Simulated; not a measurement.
# Single-point calculation, with input and output: C2H4BF

C2H4BF, computed with RHF-CCSD(T), frozen core/def2-TZVPP.

The geometry comes from this level: PBE0-D4/def2-TZVP.

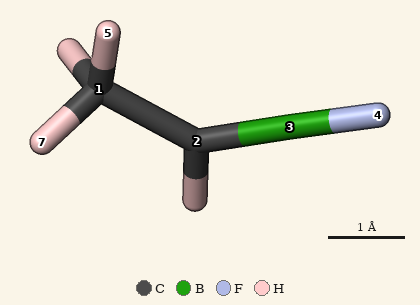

*The structure as given in the input (stick view, seen at a tilt; atoms are numbered from 1 in the order of the input).*

Summary

| quantity | value |
| --- | --- |
| outcome | converged |
| total energy | −5523.5105 eV |
| mean-field energy | −5503.7446 eV |
| CCSD correlation | −19.0473 eV |
| (T) correction | −0.7185 eV |
| T1 diagnostic | 0.013 |
| SCF solution under orbital rotations | stable |
| hardware | 2 threads of Arm Neoverse V2, 23 GiB of memory available, shared host |
| wall time | 34 s (CPU time 67 s) |
| peak memory | 1.8 GiB |

Input file
```yaml
crystal:
  periodic: [false, false, false]
  atoms:
    - {symbol: C, position_ang: [0.640607, 0.454772, 0.019452]}
    - {symbol: C, position_ang: [0.002312, -0.904658, -0.057511]}
    - {symbol: B, position_ang: [0.217964, -1.911001, -0.977362]}
    - {symbol: F, position_ang: [0.397189, -2.866664, -1.817734]}
    - {symbol: H, position_ang: [1.362137, 0.613888, -0.783598]}
    - {symbol: H, position_ang: [-0.107152, 1.250394, -0.052741]}
    - {symbol: H, position_ang: [1.172073, 0.592184, 0.966053]}
    - {symbol: H, position_ang: [-0.733615, -1.150757, 0.707610]}
basis:
  gaussian: {orbitals: def2-TZVPP}
correlation: {method: ccsd_t}
```

Command:
```bash
dft run in.yaml --threads 2 --pin off --events-out ev --progress --plain --max-ram 4352MiB
```

Output
```
Functional definition: HF
  name "HF"
  cite "Fock, Z. Phys. 61, 126 (1930) doi:10.1007/BF01340294"
  parent pbe
  exchange = exact_x
  correlation = 0
1091 factors; integrals over basis functions are off by at most 8.4e-4 eV
mean field evaluation 1: about -5500.3448 eV, gradient 3.7e1 eV
mean field evaluation 2: about -5500.3478 eV, gradient 3.7e1 eV
mean field evaluation 4: about -5503.6751 eV, gradient 3.3e0 eV
mean field evaluation 8: about -5503.7445 eV, gradient 1.6e-1 eV
mean field evaluation 16: about -5503.7346 eV, gradient 9.2e-1 eV
mean field -5503.74463482 eV, -202.2588847576 hartree, gradient 3.6e-6 eV, S^2 0.000000; 0 other end points of the search recorded, 0 dependent functions left out
4 core orbitals not correlated: weight in the atoms' cores, before any rotation towards them, 1.000 or more for the frozen orbitals, at most 0.000 for the correlated occupied ones
reference -5503.74463482 eV, -202.2588847576 hartree; 11, 11 occupied and 165, 165 virtual orbitals, 1091 factors
second order -18.32806172 eV of doubles, -0.00000000 eV of singles
cycle   1  -18.54990717 eV  change   -2.2e-1 eV  update   9.0e-2
cycle   2  -18.95500068 eV  change   -4.1e-1 eV  update   2.7e-2
cycle   3  -19.05646755 eV  change   -1.0e-1 eV  update   1.4e-2
cycle   4  -19.04862206 eV  change    7.8e-3 eV  update   3.3e-3
cycle   5  -19.04712337 eV  change    1.5e-3 eV  update   1.2e-3
cycle   6  -19.04751757 eV  change   -3.9e-4 eV  update   3.4e-4
cycle   7  -19.04736394 eV  change    1.5e-4 eV  update   1.0e-4
cycle   8  -19.04733471 eV  change    2.9e-5 eV  update   3.1e-5
cycle   9  -19.04734490 eV  change   -1.0e-5 eV  update   1.0e-5
perturbative correction -0.71851979 eV, -0.0264051152 hartree
Total energy: -5523.51049951 eV, -202.9852668870 hartree
```
